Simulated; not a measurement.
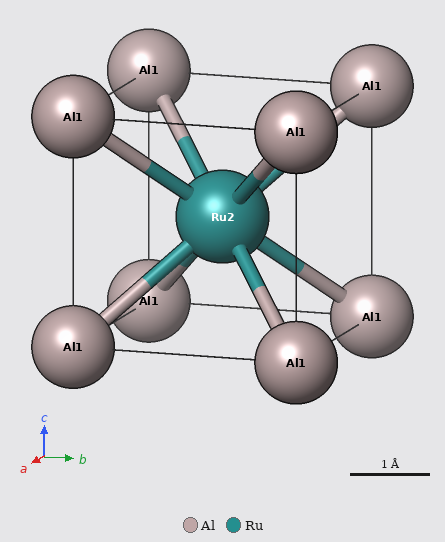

*The structure as given in the input (ball-and-stick view of the cell of the calculation, seen slightly off an axis; atoms are numbered from 1 in the order of the input).*

Near neighbours in the crystal (not all of them lie inside the picture): Al has 8 Ru at 2.60 Å; Ru has 8 Al at 2.60 Å.

Single-point calculation, with input and output: AlRu

System: AlRu (2 atoms in the cell).
Method: DFT, PBE, plane waves, PAW, no spin polarisation.

The structure derives from a Materials Project entry. Figures and captions count atoms from 1; the log counts them from 0 in places.

## Input
```yaml
crystal:
  lattice:
    - [2.999172207, 0.0, 0.0]
    - [0.0, 2.999172207, 0.0]
    - [0.0, 0.0, 2.999172207]
  atoms:
    - { symbol: Al, position: [0.0, 0.0, 0.0] }
    - { symbol: Ru, position: [0.5, 0.5, 0.5] }
kpoints:
  mp_grid: { grid: [14, 14, 14] }
hamiltonian:
  xc: pbe
  pseudopotentials: { kind: paw, source: dft }
scf:
  occupations: { method: gaussian, width: 0.1 }
output:
  forces: true
  eigenvalues: true
  stress: true
```

Hardware: 1 thread of Arm Neoverse V2, 24 GiB of memory available, shared host.

Command:
```bash
dft run input.yaml --threads 1 --pin off --max-ram 2560MiB --backend cpu --events-out ev --progress --plain --runs-dir out
```

## Log
```
Engine: dft, aarch64-unknown-linux-gnu
Pseudopotentials: kind: paw
Pseudopotential: Al, paw, valence charge 11, recommended cutoff 900 eV (normal), Al.paw
Pseudopotential: Ru, paw, valence charge 16, recommended cutoff 660 eV (normal), Ru.paw
Functional definition: PBE
  parameter kappa = 0.804
  parameter beta = 0.06672455060314922
  exchange = pbe_x(kappa = kappa, mu = beta*pi^2/3)
  correlation = pbe_c(beta = beta)
Crystal: 2 atoms, lattice volume = 26.978 Å³
Basis set: ecut = 900 eV, 1647 PW (Γ), exchange–correlation on 72×72×72 points (8 copies of the dense FFT grid, shifted against one another)
Bands: 18, of which v1, the nominal top of the filled ones, is band 14 counted from 1 (13 counted from 0)
Symmetry: 48 space group operations
Space group: Pm-3m (ITA 221), of the structure as read, at distance tolerance 3.0e-5 Å
k-points: 120 of 2744
Non-local potential: Al, projectors of the file, l = 0: 2, l = 1: 2, l = 2: 1
Non-local potential: Ru, projectors of the file, l = 0: 3, l = 1: 2, l = 2: 2, l = 3: 2
PAW form: soft (Blöchl's): semilocal exchange-correlation on the pseudo side does not see the compensation charge
PAW one-centre angular grid: Al, 110 points (default); XC on 64 Gauss nodes
PAW one-centre angular grid: Ru, 590 points (default); XC on 64 Gauss nodes
Initial density: superposition of atomic densities (chi_scale 0.1, normalization cell, long waves kept (reshape's long-wave potential 0.00 eV rms))
Initial wavefunctions: pseudopotential atomic-orbital guess
Functional: x = pbe(κ = 0.804, μ = 0.2195149727645171), c = pbe(β = 0.06672455060314922)
SCF iter   1: F=—  HF=-8313.658398 eV  |F-HF|=—  |Δ(HF+E_count)|=         —  Δρ=1.47e-1  dr2=7.30e0  ethr=3.10e-3  ⟨swp⟩=6.1  Hψ=11420  notcnv=0
preconditioner: auto → none  [metal: Δε(μ)=0.031 eV  Ē_g=8.635 eV  σ=0.100 eV  W_gap=0.17  n_scr=6 (ndim 8)  ℏωp=23.7 eV  f_vac=0.000  D(μ)=1.21/eV (n_scr^D=6)  sad-step TF]
SCF iter   2: F=—  HF=-8312.628520 eV  |F-HF|=—  |Δ(HF+E_count)|=    1.03e0  Δρ=9.12e-2  dr2=2.82e0  ethr=3.10e-3  ⟨swp⟩=2.4  Hψ=4128  notcnv=0  defer=33
SCF iter   3: F=—  HF=-8312.020856 eV  |F-HF|=—  |Δ(HF+E_count)|=   6.08e-1  Δρ=7.08e-3  dr2=9.88e-3  ethr=3.10e-3  ⟨swp⟩=3.2  Hψ=4244  notcnv=0  defer=33
SCF iter   4: F=—  HF=-8312.021682 eV  |F-HF|=—  |Δ(HF+E_count)|=   8.26e-4  Δρ=1.29e-3  dr2=2.57e-4  ethr=3.66e-5  ⟨swp⟩=2.5  Hψ=4160  notcnv=0  defer=17
SCF iter   5: F=—  HF=-8312.021682 eV  |F-HF|=—  |Δ(HF+E_count)|=   4.40e-7  Δρ=2.85e-4  dr2=6.73e-6  ethr=9.54e-7  ⟨swp⟩=2.0  Hψ=3603  notcnv=0  defer=17
SCF iter   6: F=—  HF=-8312.021680 eV  |F-HF|=—  |Δ(HF+E_count)|=   2.13e-6  Δρ=3.02e-5  dr2=8.46e-8  ethr=3.70e-10  ⟨swp⟩=7.5  Hψ=13926  notcnv=0
SCF iter   7: F=-8312.021680 eV  HF=-8312.021680 eV  |F-HF|=8.84e-9  |Δ(HF+E_count)|=   1.23e-8  Δρ=7.67e-6  dr2=9.18e-9  ethr=3.13e-10  ⟨swp⟩=3.6  Hψ=9194  notcnv=0
SCF 1 converged in 7 iterations: F = -8312.021680 eV  dr2 = 9.18e-9
  greatest PAW one-centre occupation: 0.989 electrons in one spin orbital (limit 2), on the Al atom at site 0 (counted from 0), in its partial waves of l = 0
```

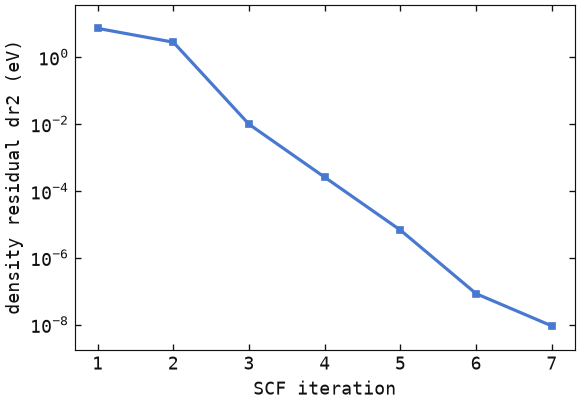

*Convergence of the self-consistent field: density residual dr2 against the SCF iteration.*

The residual falls at every step.

```
SCF converged after 7 iterations
Free energy (F): -8312.021680 eV
Harris-Foulkes:  -8312.021680 eV  (|F-HF|=8.84e-9)
Internal energy: -8312.011912 eV  (E = F + TS)
E sigma→0 (E₀):  -8312.016796 eV
Entropy (-TS):   -0.009767 eV (-4.884 meV/atom)
Fermi energy:    17.219664 eV
--- Per-component energies (eV) ---
  E_band       = -546.501523
  E_kinetic    = 1073.392387
  E_local      = -4023.613984  (includes V_loc(G=0)·N_el)
  E_nonlocal   = 851.519891
  E_hartree    = 1076.803024
  E_xc         = -362.759578
  E_vxc        = -447.370513  (∫ρ·V_xc dr)
  E_paw        = -3681.875676  (= ΣΔE_a)
  E_vpaw       = -154.037993  (= ΣTr[D̂ρ^β])
  E_aug_tail   = -0.000064  (compensation charges beyond the density's cutoff)
  E_ewald      = -3245.477913
  E_smearing   = -0.009767  (= −TS)
  E_closure    = -0.000000  (closes the sum)
  Σ components = -8312.021680   (vs F -8312.021680, Δ=0.00e0)
--- Forces (eV/Å), atoms counted from 1 ---
  atom   1  Al    -0.00000000     0.00000000    -0.00000000
  atom   2  Ru     0.00000000    -0.00000000     0.00000000
  max |Σ_I F_I| component: 9.86e-31 eV/Å
--- Stress (GPa, compression-positive) ---
        0.962943       0.000000       0.000000
        0.000000       0.962943       0.000000
        0.000000       0.000000       0.962943
  P = ⅓ Tr σ = 0.9629 GPa (9.629 kbar)
--- Band table (eV; the first three rows and the last of 120) ---
  k-point 0: bands = ["-84.9032", "-54.5733", "-46.3610", "-46.3610", "-46.3610", "-24.5188", "-24.5188", "-24.5188", "7.5968", "13.6975", "13.6975", "17.3994", "17.3994", "17.3994", "23.2584", "23.2584", "23.2584", "28.1552"]
  k-point 1: bands = ["-84.9032", "-54.5726", "-46.3613", "-46.3610", "-46.3610", "-24.5290", "-24.5180", "-24.5180", "7.6940", "13.7310", "13.7316", "17.2772", "17.2772", "17.4113", "22.7762", "23.4551", "23.4551", "27.9360"]
  k-point 2: bands = ["-84.9031", "-54.5706", "-46.3621", "-46.3609", "-46.3609", "-24.5576", "-24.5156", "-24.5156", "7.9815", "13.8035", "13.8297", "16.9658", "16.9658", "17.4448", "21.7547", "23.9903", "23.9903", "27.3637"]
  k-point 119: bands = ["-84.9018", "-54.5288", "-46.3665", "-46.3665", "-46.3665", "-24.6748", "-24.6748", "-24.6748", "12.6321", "12.6321", "12.6321", "18.8329", "18.8329", "19.7455", "21.3421", "21.3421", "21.3421", "25.6835"]
```

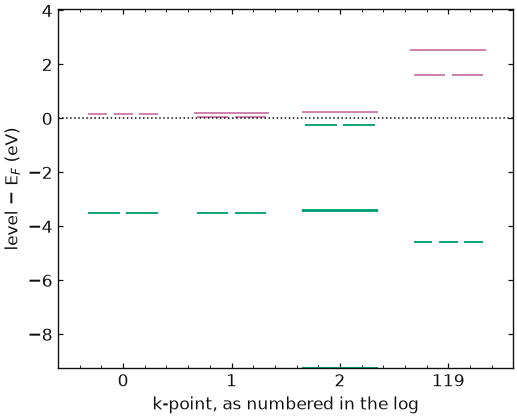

*Kohn–Sham levels near the Fermi level (dotted) at the few k-points that the log prints; levels within 0.02 eV of each other stand side by side.*

The system is metallic on the full mesh.

## Summary

- outcome: converged
- space group (tolerance 0.01 Å): Pm-3m (221)
- electrons treated: 27
- free energy: −8312.0217 eV
- Fermi energy: 17.220 eV
- gap on the k-point mesh: none (metallic)
- pressure: 0.96 GPa
- largest force (length of the vector): under 0.001 eV/Å
- wall time: 8.4 s
- peak memory: 0.42 GiB

## Notes

Settings chosen away from the usual ones: hamiltonian.pseudopotentials set to {"kind": "paw", "source": "dft"}; basis.ecutwfc removed.
